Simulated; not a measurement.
Single-point calculation, with input and output: CoBiO$_{3}$ (part 1 of 2)

- system: CoBiO$_{3}$ (P4mm, 5 atoms in the cell)
- method: DFT LDA+U, scalar-relativistic, plane waves, PAW, Ueff = 2 eV on Co atom 2 d, spin-polarised

The structure derives from a Materials Project entry. It belongs to a series of runs on one base structure; here: random orbitals: harmonics, high filling. Figures and captions count atoms from 1; the log counts them from 0 in places.

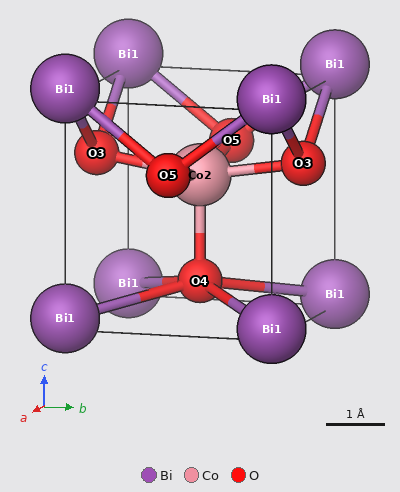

Figure 1. The input geometry (ball-and-stick view of the cell of the calculation, seen slightly off an axis; atoms are numbered from 1 in the order of the input).

## The input
```yaml
crystal:
  lattice:
    - [3.72444383, 0.0, 0.0]
    - [0.0, 3.72444383, 0.0]
    - [0.0, 0.0, 4.02083214]
  atoms:
    - { symbol: Bi, position: [0.0, 0.0, 0.05095533] }
    - { symbol: Co, position: [0.5, 0.5, 0.62280656], spin: 4.0 }
    - { symbol: O, position: [0.5, 0.0, 0.69608487] }
    - { symbol: O, position: [0.5, 0.5, 0.16257231] }
    - { symbol: O, position: [0.0, 0.5, 0.69608487] }
basis:
  ecutwfc: 420
  ecutrho_ratio: 4
kpoints:
  mp_grid: { grid: [5, 5, 5] }
hamiltonian:
  xc: lda
  hubbard:
    sites:
      - { site: 1, l: d, u_eff: 2.0, starting_ns: [{ spin: up, occupation_matrix: s1up }, { spin: down, occupation_matrix: s1down }] }
    occupation_matrices:
      s1up:
        matrix:
          - [0.97, 0.0, 0.0, 0.0, 0.0]
          - [0.0, 0.97, 0.0, 0.0, 0.0]
          - [0.0, 0.0, 0.97, 0.0, 0.0]
          - [0.0, 0.0, 0.0, 0.97, 0.0]
          - [0.0, 0.0, 0.0, 0.0, 0.97]
      s1down:
        matrix:
          - [0.02, 0.0, 0.0, 0.0, 0.0]
          - [0.0, 0.02, 0.0, 0.0, 0.0]
          - [0.0, 0.0, 0.02, 0.0, 0.0]
          - [0.0, 0.0, 0.0, 0.02, 0.0]
          - [0.0, 0.0, 0.0, 0.0, 0.97]
    ns_hold: { iters: 12 }
scf:
  occupations: { method: gaussian, width: 0.05 }
  lower_state_search: "off"
  max_iter: 150
output:
  forces: true
  stress: true
  eigenvalues: true
  populations: true
  hubbard: { sites: [{ site: 1, l: d }] }
  write_density: true
  write_potential: true
  elf: true
  volumetric_format: npy
magnetization:
  spin_polarized: true
```

Machine: 4 threads of Arm Neoverse V1, 24 GiB of memory available, shared host.

Command:
```bash
dft run input.yaml --threads 4 --pin off --max-ram 6144MiB --backend cpu --events-out ev --progress --plain --runs-dir out
```

## Output
```
Bi: projections on atomic orbitals take those of the free atom [Xe 4f14] 5d10 6s2 6p3, of charge +0.00 (hamiltonian.pseudopotentials.projection_atoms); the dataset's partial waves leave at most 4.7e-5 of an orbital's norm unspanned inside its sphere
Co: projections on atomic orbitals take those of the free atom [Ne] 3s2 3p6 3d7 4s2, of charge +0.00 (hamiltonian.pseudopotentials.projection_atoms); the dataset's partial waves leave at most 1.4e-6 of an orbital's norm unspanned inside its sphere
O: projections on atomic orbitals take those of the free atom [He] 2s2 2p4, of charge +0.00 (hamiltonian.pseudopotentials.projection_atoms); the dataset's partial waves leave at most 1.9e-8 of an orbital's norm unspanned inside its sphere
Engine: dft, aarch64-unknown-linux-gnu
Pseudopotentials: kind: paw
Pseudopotential: Bi, paw, valence charge 15, recommended cutoff 420 eV (normal), Bi.paw
Pseudopotential: Co, paw, valence charge 17, recommended cutoff 420 eV (normal), Co.paw
Pseudopotential: O, paw, valence charge 6, recommended cutoff 420 eV (normal), O.paw
Functional definition: SPW92
  exchange = slater_x
  correlation = pw_c
Crystal: 5 atoms, lattice volume = 55.775 Å³
Basis set: ecut = 420 eV, 1093 PW (Γ)
Bands: 33, of which v1, the nominal top of the filled ones, is band 25 counted from 1 (24 counted from 0)
Symmetry: 8 space group operations
Space group: P4mm (ITA 99), of the structure as read, at distance tolerance 3.8e-5 Å
Magnetic group: BNS 99.163 (UNI 823), of the structure as read, at distance tolerance 3.8e-5 Å
k-points: 18 of 125 (time reversal used)
Non-local potential: Bi, projectors of the file, l = 0: 2, l = 1: 2, l = 2: 2, l = 3: 2
Non-local potential: Co, projectors of the file, l = 0: 3, l = 1: 2, l = 2: 3, l = 3: 1
Non-local potential: O, projectors of the file, l = 0: 2, l = 1: 2, l = 2: 1
PAW form: soft (Blöchl's): semilocal exchange-correlation on the pseudo side does not see the compensation charge
PAW frozen core: Bi, regenerated for the run's functional, and the local potential with it (the file was generated under x = pbe(κ = 0.804, μ = 0.2195149727645171), c = pbe(β = 0.06672455060314922))
PAW frozen core: Co, regenerated for the run's functional, and the local potential with it (the file was generated under x = pbe(κ = 0.804, μ = 0.2195149727645171), c = pbe(β = 0.06672455060314922))
PAW frozen core: O, regenerated for the run's functional, and the local potential with it (the file was generated under x = pbe(κ = 0.804, μ = 0.2195149727645171), c = pbe(β = 0.06672455060314922))
PAW one-centre angular grid: Bi, 590 points (default); XC on 64 Gauss nodes
PAW one-centre angular grid: Co, 590 points (default); XC on 64 Gauss nodes
PAW one-centre angular grid: O, 110 points (default); XC on 64 Gauss nodes
Initial density: superposition of atomic densities (chi_scale 0.1, normalization cell, long waves kept (reshape's long-wave potential 0.01 eV rms))
Starting moments: Σ|m| = 4 μB on 1 of 5 sites
Initial wavefunctions: pseudopotential atomic-orbital guess
Functional: x = slater, c = lda
SCF iter   1: F=—  HF=-18811.448904 eV  |F-HF|=—  |Δ(HF+E_count)|=         —  Δρ=2.33e-1 (↑3.93e-2 ↓2.33e-1)  dr2=2.27e1  dr2_m=8.47e0  M=2.209 μB ∫|m|=2.213 μB  β_m=0.30  ethr=3.10e-3  ⟨swp⟩=5.7  Hψ=4537  notcnv=0
preconditioner: auto → Kerker (q_TF=auto, 2.679 Å⁻¹)  [metal: Δε(μ)=0.030 eV  Ē_g=17.094 eV  σ=0.050 eV  W_gap=0.33  n_scr=18 (ndim 8)  ℏωp=32.2 eV  f_vac=0.000  D(μ)=3.26/eV (n_scr^D=28)]
spin=Collinear: Kerker preconditioning applied to the charge; magnetization (m = ρ↑ − ρ↓) channel mixes plain (no charge-response kernel on spin).
SCF iter   2: F=—  HF=-18810.340204 eV  |F-HF|=—  |Δ(HF+E_count)|=    1.11e0  Δρ=6.27e-2 (↑5.40e-2 ↓6.27e-2)  dr2=3.27e0  dr2_m=3.02e-1  M=3.329 μB ∫|m|=3.333 μB  β_m=0.30  ethr=3.10e-3  ⟨swp⟩=3.0  Hψ=2677  notcnv=0  defer=85
SCF iter   3: F=—  HF=-18809.949273 eV  |F-HF|=—  |Δ(HF+E_count)|=   3.91e-1  Δρ=3.40e-2 (↑3.23e-2 ↓3.40e-2)  dr2=8.10e-1  dr2_m=2.47e-1  M=3.145 μB ∫|m|=3.149 μB  β_m=0.30  ethr=3.10e-3  ⟨swp⟩=2.1  Hψ=1929  notcnv=0  defer=82
SCF iter   4: F=—  HF=-18809.932292 eV  |F-HF|=—  |Δ(HF+E_count)|=   1.70e-2  Δρ=4.72e-2 (↑2.15e-2 ↓4.72e-2)  dr2=7.11e-1  dr2_m=4.86e-1  M=2.784 μB ∫|m|=2.802 μB  β_m=0.30  ethr=1.62e-3  ⟨swp⟩=2.2  Hψ=2408  notcnv=0  defer=82
SCF iter   5: F=—  HF=-18809.863147 eV  |F-HF|=—  |Δ(HF+E_count)|=   6.91e-2  Δρ=1.55e-2 (↑1.55e-2 ↓9.59e-3)  dr2=1.05e-1  dr2_m=4.25e-2  M=3.030 μB ∫|m|=3.043 μB  β_m=1.00  ethr=1.42e-3  ⟨swp⟩=2.1  Hψ=1656  notcnv=0  defer=85
SCF iter   6: F=—  HF=-18809.882377 eV  |F-HF|=—  |Δ(HF+E_count)|=   1.92e-2  Δρ=1.15e-2 (↑6.89e-3 ↓1.15e-2)  dr2=1.23e-1  dr2_m=5.58e-3  M=3.088 μB ∫|m|=3.106 μB  β_m=1.00  ethr=2.10e-4  ⟨swp⟩=2.1  Hψ=1493  notcnv=0  defer=84
SCF iter   7: F=—  HF=-18809.863523 eV  |F-HF|=—  |Δ(HF+E_count)|=   1.89e-2  Δρ=1.05e-2 (↑5.48e-3 ↓1.05e-2)  dr2=1.31e-2  dr2_m=3.06e-2  M=2.956 μB ∫|m|=2.978 μB  β_m=0.30  ethr=2.10e-4  ⟨swp⟩=2.2  Hψ=1763  notcnv=0  defer=84
SCF iter   8: F=—  HF=-18809.865067 eV  |F-HF|=—  |Δ(HF+E_count)|=   1.54e-3  Δρ=6.93e-3 (↑3.90e-3 ↓6.93e-3)  dr2=4.29e-3  dr2_m=1.46e-2  M=2.957 μB ∫|m|=2.979 μB  β_m=0.30  ethr=2.61e-5  ⟨swp⟩=2.0  Hψ=1736  notcnv=0  defer=84
SCF iter   9: F=—  HF=-18809.867364 eV  |F-HF|=—  |Δ(HF+E_count)|=   2.30e-3  Δρ=5.45e-3 (↑3.45e-3 ↓5.45e-3)  dr2=2.52e-3  dr2_m=9.93e-3  M=2.946 μB ∫|m|=2.968 μB  β_m=0.30  ethr=8.58e-6  ⟨swp⟩=2.0  Hψ=1447  notcnv=0  defer=84
SCF iter  10: F=—  HF=-18809.868026 eV  |F-HF|=—  |Δ(HF+E_count)|=   6.62e-4  Δρ=4.02e-3 (↑3.01e-3 ↓4.02e-3)  dr2=8.38e-4  dr2_m=6.21e-3  M=2.937 μB ∫|m|=2.960 μB  β_m=0.30  ethr=5.04e-6  ⟨swp⟩=1.1  Hψ=1108  notcnv=0  defer=84
SCF iter  11: F=—  HF=-18809.868402 eV  |F-HF|=—  |Δ(HF+E_count)|=   3.76e-4  Δρ=2.37e-3 (↑2.37e-3 ↓1.63e-3)  dr2=2.43e-4  dr2_m=2.00e-3  M=2.946 μB ∫|m|=2.968 μB  β_m=0.30  ethr=1.68e-6  ⟨swp⟩=2.1  Hψ=1722  notcnv=0  defer=84
Mixer restart at iter 11: flushing history
spin-set hold released at iteration 11 (site moments contracting): the magnetisation degrees of freedom join the quasi-Newton model from the next iteration; the mixer history was flushed
SCF iter  12: F=—  HF=-18809.868687 eV  |F-HF|=—  |Δ(HF+E_count)|=   2.85e-4  Δρ=2.04e-3 (↑2.04e-3 ↓1.92e-3)  dr2=2.75e-5  dr2_m=1.99e-3  M=2.935 μB ∫|m|=2.958 μB  β_m=0.65  ethr=4.85e-7  ⟨swp⟩=1.5  Hψ=1188  notcnv=0  defer=84
SCF iter  13: F=—  HF=-18809.869141 eV  |F-HF|=—  |Δ(HF+E_count)|=   4.54e-4  Δρ=1.14e-3 (↑1.14e-3 ↓3.65e-4)  dr2=3.32e-4  dr2_m=2.30e-4  M=2.926 μB ∫|m|=2.949 μB  β_m=0.10  ethr=5.50e-8  ⟨swp⟩=2.3  Hψ=2053  notcnv=0  defer=84
Mixer restart at iter 13: flushing history
SCF iter  14: F=—  HF=-18809.920900 eV  |F-HF|=—  |Δ(HF+E_count)|=         —  Δρ=4.56e-3 (↑3.39e-3 ↓4.56e-3)  dr2=2.40e-3  dr2_m=7.36e-3  M=2.862 μB ∫|m|=2.889 μB  β_m=0.65  ethr=5.50e-8  ⟨swp⟩=2.0  Hψ=1780  notcnv=0  defer=84
SCF iter  15: F=—  HF=-18810.316869 eV  |F-HF|=—  |Δ(HF+E_count)|=   3.96e-1  Δρ=1.83e-2 (↑6.89e-3 ↓1.83e-2)  dr2=8.50e-2  dr2_m=7.53e-2  M=2.750 μB ∫|m|=2.775 μB  β_m=0.14  ethr=5.50e-8  ⟨swp⟩=3.2  Hψ=2621  notcnv=0  defer=84
SCF iter  16: F=—  HF=-18810.334517 eV  |F-HF|=—  |Δ(HF+E_count)|=   1.76e-2  Δρ=1.65e-2 (↑8.42e-3 ↓1.65e-2)  dr2=5.24e-2  dr2_m=7.47e-2  M=2.716 μB ∫|m|=2.743 μB  β_m=0.08  ethr=5.50e-8  ⟨swp⟩=3.0  Hψ=2716  notcnv=0  defer=84
SCF iter  17: F=—  HF=-18810.332919 eV  |F-HF|=—  |Δ(HF+E_count)|=   1.60e-3  Δρ=1.54e-2 (↑7.54e-3 ↓1.54e-2)  dr2=4.77e-2  dr2_m=6.33e-2  M=2.690 μB ∫|m|=2.718 μB  β_m=0.10  ethr=5.50e-8  ⟨swp⟩=2.2  Hψ=2126  notcnv=0  defer=84
SCF iter  18: F=—  HF=-18810.359198 eV  |F-HF|=—  |Δ(HF+E_count)|=   2.63e-2  Δρ=9.98e-3 (↑9.98e-3 ↓6.61e-3)  dr2=6.09e-3  dr2_m=3.20e-2  M=2.594 μB ∫|m|=2.629 μB  β_m=0.12  ethr=5.50e-8  ⟨swp⟩=4.3  Hψ=3548  notcnv=0  defer=84
SCF iter  19: F=—  HF=-18810.422368 eV  |F-HF|=—  |Δ(HF+E_count)|=   6.32e-2  Δρ=2.21e-2 (↑2.01e-2 ↓2.21e-2)  dr2=2.84e-2  dr2_m=2.12e-1  M=2.177 μB ∫|m|=2.263 μB  β_m=0.13  ethr=5.50e-8  ⟨swp⟩=3.0  Hψ=2841  notcnv=0  defer=85  recentre
SCF iter  20: F=—  HF=-18810.476907 eV  |F-HF|=—  |Δ(HF+E_count)|=   5.45e-2  Δρ=3.83e-2 (↑3.11e-2 ↓3.83e-2)  dr2=9.57e-2  dr2_m=5.78e-1  M=1.879 μB ∫|m|=2.021 μB  β_m=0.13  ethr=5.50e-8  ⟨swp⟩=3.0  Hψ=2535  notcnv=0  defer=85
SCF iter  21: F=—  HF=-18810.533494 eV  |F-HF|=—  |Δ(HF+E_count)|=   5.66e-2  Δρ=2.87e-2 (↑2.77e-2 ↓2.87e-2)  dr2=4.67e-2  dr2_m=3.77e-1  M=1.824 μB ∫|m|=1.963 μB  β_m=0.09  ethr=5.50e-8  ⟨swp⟩=3.6  Hψ=2955  notcnv=0  defer=86
SCF iter  22: F=—  HF=-18810.499515 eV  |F-HF|=—  |Δ(HF+E_count)|=   3.40e-2  Δρ=3.92e-2 (↑3.06e-2 ↓3.92e-2)  dr2=1.13e-1  dr2_m=5.83e-1  M=1.829 μB ∫|m|=1.978 μB  β_m=0.08  ethr=5.50e-8  ⟨swp⟩=3.2  Hψ=3191  notcnv=0  defer=89
SCF iter  23: F=—  HF=-18810.473680 eV  |F-HF|=—  |Δ(HF+E_count)|=   2.58e-2  Δρ=3.97e-2 (↑2.69e-2 ↓3.97e-2)  dr2=1.46e-1  dr2_m=5.34e-1  M=1.896 μB ∫|m|=2.033 μB  β_m=0.05  ethr=5.50e-8  ⟨swp⟩=3.0  Hψ=3161  notcnv=0  defer=89
SCF iter  24: F=—  HF=-18810.490531 eV  |F-HF|=—  |Δ(HF+E_count)|=   1.69e-2  Δρ=3.94e-2 (↑2.57e-2 ↓3.94e-2)  dr2=1.53e-1  dr2_m=5.08e-1  M=1.842 μB ∫|m|=1.989 μB  β_m=0.04  ethr=5.50e-8  ⟨swp⟩=3.0  Hψ=2505  notcnv=0  defer=89
SCF iter  25: F=—  HF=-18810.525256 eV  |F-HF|=—  |Δ(HF+E_count)|=   3.47e-2  Δρ=3.36e-2 (↑2.61e-2 ↓3.36e-2)  dr2=7.72e-2  dr2_m=4.26e-1  M=1.824 μB ∫|m|=1.964 μB  β_m=0.07  ethr=5.50e-8  ⟨swp⟩=3.2  Hψ=3074  notcnv=0  defer=89
SCF iter  26: F=—  HF=-18810.555775 eV  |F-HF|=—  |Δ(HF+E_count)|=   3.05e-2  Δρ=2.52e-2 (↑1.90e-2 ↓2.52e-2)  dr2=4.43e-2  dr2_m=2.33e-1  M=1.812 μB ∫|m|=1.938 μB  β_m=0.06  ethr=5.50e-8  ⟨swp⟩=3.1  Hψ=3199  notcnv=0  defer=91
SCF iter  27: F=—  HF=-18810.561829 eV  |F-HF|=—  |Δ(HF+E_count)|=   6.05e-3  Δρ=2.29e-2 (↑1.77e-2 ↓2.29e-2)  dr2=3.12e-2  dr2_m=1.98e-1  M=1.795 μB ∫|m|=1.921 μB  β_m=0.01  ethr=5.50e-8  ⟨swp⟩=3.0  Hψ=2371  notcnv=0  defer=91
SCF iter  28: F=—  HF=-18810.577168 eV  |F-HF|=—  |Δ(HF+E_count)|=   1.53e-2  Δρ=1.93e-2 (↑1.78e-2 ↓1.93e-2)  dr2=2.04e-2  dr2_m=1.64e-1  M=1.728 μB ∫|m|=1.862 μB  β_m=0.01  ethr=5.50e-8  ⟨swp⟩=3.1  Hψ=2617  notcnv=0  defer=91
SCF iter  29: F=—  HF=-18810.602808 eV  |F-HF|=—  |Δ(HF+E_count)|=   2.56e-2  Δρ=1.75e-2 (↑1.61e-2 ↓1.75e-2)  dr2=1.35e-2  dr2_m=1.36e-1  M=1.604 μB ∫|m|=1.747 μB  β_m=0.02  ethr=5.50e-8  ⟨swp⟩=3.5  Hψ=3258  notcnv=0  defer=91
SCF iter  30: F=—  HF=-18810.632938 eV  |F-HF|=—  |Δ(HF+E_count)|=   3.01e-2  Δρ=1.19e-2 (↑1.10e-2 ↓1.19e-2)  dr2=1.92e-2  dr2_m=5.99e-2  M=1.586 μB ∫|m|=1.712 μB  β_m=0.02  ethr=5.50e-8  ⟨swp⟩=3.0  Hψ=3140  notcnv=0  defer=95
SCF iter  31: F=—  HF=-18810.665349 eV  |F-HF|=—  |Δ(HF+E_count)|=   3.24e-2  Δρ=1.48e-2 (↑1.23e-2 ↓1.48e-2)  dr2=1.92e-2  dr2_m=8.58e-2  M=1.398 μB ∫|m|=1.537 μB  β_m=0.04  ethr=5.50e-8  ⟨swp⟩=3.4  Hψ=3156  notcnv=0  defer=98
SCF iter  32: F=—  HF=-18810.675325 eV  |F-HF|=—  |Δ(HF+E_count)|=   9.98e-3  Δρ=1.64e-2 (↑1.38e-2 ↓1.64e-2)  dr2=2.89e-2  dr2_m=1.03e-1  M=1.298 μB ∫|m|=1.452 μB  β_m=0.02  ethr=5.50e-8  ⟨swp⟩=3.1  Hψ=2667  notcnv=0  defer=98
SCF iter  33: F=—  HF=-18810.667137 eV  |F-HF|=—  |Δ(HF+E_count)|=   8.19e-3  Δρ=1.85e-2 (↑1.48e-2 ↓1.85e-2)  dr2=2.48e-2  dr2_m=1.29e-1  M=1.355 μB ∫|m|=1.500 μB  β_m=0.06  ethr=5.50e-8  ⟨swp⟩=3.0  Hψ=2327  notcnv=0  defer=98
SCF iter  34: F=—  HF=-18810.635259 eV  |F-HF|=—  |Δ(HF+E_count)|=   3.19e-2  Δρ=1.61e-2 (↑1.30e-2 ↓1.61e-2)  dr2=1.65e-2  dr2_m=9.61e-2  M=1.584 μB ∫|m|=1.708 μB  β_m=0.24  ethr=5.50e-8  ⟨swp⟩=3.4  Hψ=3045  notcnv=0  defer=98
SCF iter  35: F=—  HF=-18810.612728 eV  |F-HF|=—  |Δ(HF+E_count)|=   2.25e-2  Δρ=2.09e-2 (↑1.81e-2 ↓2.09e-2)  dr2=1.88e-2  dr2_m=1.80e-1  M=1.601 μB ∫|m|=1.734 μB  β_m=0.42  ethr=5.50e-8  ⟨swp⟩=3.0  Hψ=3043  notcnv=0  defer=98
SCF iter  36: F=—  HF=-18810.639651 eV  |F-HF|=—  |Δ(HF+E_count)|=   2.69e-2  Δρ=1.53e-2 (↑1.28e-2 ↓1.53e-2)  dr2=1.44e-2  dr2_m=9.17e-2  M=1.546 μB ∫|m|=1.669 μB  β_m=0.81  ethr=5.50e-8  ⟨swp⟩=3.0  Hψ=2608  notcnv=0  defer=97
SCF iter  37: F=—  HF=-18810.658858 eV  |F-HF|=—  |Δ(HF+E_count)|=   1.92e-2  Δρ=1.49e-2 (↑1.49e-2 ↓1.17e-2)  dr2=1.99e-2  dr2_m=8.21e-2  M=1.424 μB ∫|m|=1.544 μB  β_m=0.69  ethr=5.50e-8  ⟨swp⟩=3.6  Hψ=3300  notcnv=0  defer=97
SCF iter  38: F=—  HF=-18810.665159 eV  |F-HF|=—  |Δ(HF+E_count)|=   6.30e-3  Δρ=1.71e-2 (↑1.43e-2 ↓1.71e-2)  dr2=2.88e-2  dr2_m=1.14e-1  M=1.333 μB ∫|m|=1.463 μB  β_m=0.85  ethr=5.50e-8  ⟨swp⟩=3.2  Hψ=2963  notcnv=0  defer=97
SCF iter  39: F=—  HF=-18810.680900 eV  |F-HF|=—  |Δ(HF+E_count)|=   1.57e-2  Δρ=1.99e-2 (↑1.96e-2 ↓1.99e-2)  dr2=2.90e-2  dr2_m=1.84e-1  M=1.142 μB ∫|m|=1.307 μB  β_m=0.13  ethr=5.50e-8  ⟨swp⟩=2.8  Hψ=2476  notcnv=0  defer=97
SCF iter  40: F=—  HF=-18810.673409 eV  |F-HF|=—  |Δ(HF+E_count)|=   7.49e-3  Δρ=1.89e-2 (↑1.82e-2 ↓1.89e-2)  dr2=3.54e-2  dr2_m=1.58e-1  M=1.221 μB ∫|m|=1.370 μB  β_m=0.37  ethr=5.50e-8  ⟨swp⟩=3.1  Hψ=2940  notcnv=0  defer=97
SCF iter  41: F=—  HF=-18810.659374 eV  |F-HF|=—  |Δ(HF+E_count)|=   1.40e-2  Δρ=1.32e-2 (↑1.27e-2 ↓1.32e-2)  dr2=1.15e-2  dr2_m=7.89e-2  M=1.390 μB ∫|m|=1.513 μB  β_m=0.69  ethr=5.50e-8  ⟨swp⟩=3.0  Hψ=2854  notcnv=0  defer=97
SCF iter  42: F=—  HF=-18810.658995 eV  |F-HF|=—  |Δ(HF+E_count)|=   3.79e-4  Δρ=1.31e-2 (↑1.31e-2 ↓1.28e-2)  dr2=7.56e-3  dr2_m=8.03e-2  M=1.398 μB ∫|m|=1.521 μB  β_m=0.84  ethr=5.50e-8  ⟨swp⟩=2.6  Hψ=2199  notcnv=0  defer=97
SCF iter  43: F=—  HF=-18810.655741 eV  |F-HF|=—  |Δ(HF+E_count)|=   3.25e-3  Δρ=1.36e-2 (↑1.34e-2 ↓1.36e-2)  dr2=1.17e-2  dr2_m=8.59e-2  M=1.427 μB ∫|m|=1.547 μB  β_m=0.27  ethr=5.50e-8  ⟨swp⟩=3.0  Hψ=2190  notcnv=0  defer=97
SCF iter  44: F=—  HF=-18810.647407 eV  |F-HF|=—  |Δ(HF+E_count)|=   8.33e-3  Δρ=1.10e-2 (↑1.10e-2 ↓1.08e-2)  dr2=3.86e-3  dr2_m=5.71e-2  M=1.501 μB ∫|m|=1.615 μB  β_m=0.26  ethr=5.50e-8  ⟨swp⟩=3.1  Hψ=2572  notcnv=0  defer=98
```

Time and hardware: the run behind this (5 atoms in its input) needed 24 s of wall time on 4 threads of Arm Neoverse V1. The machine was shared, so the time is rough. The program was a development build.
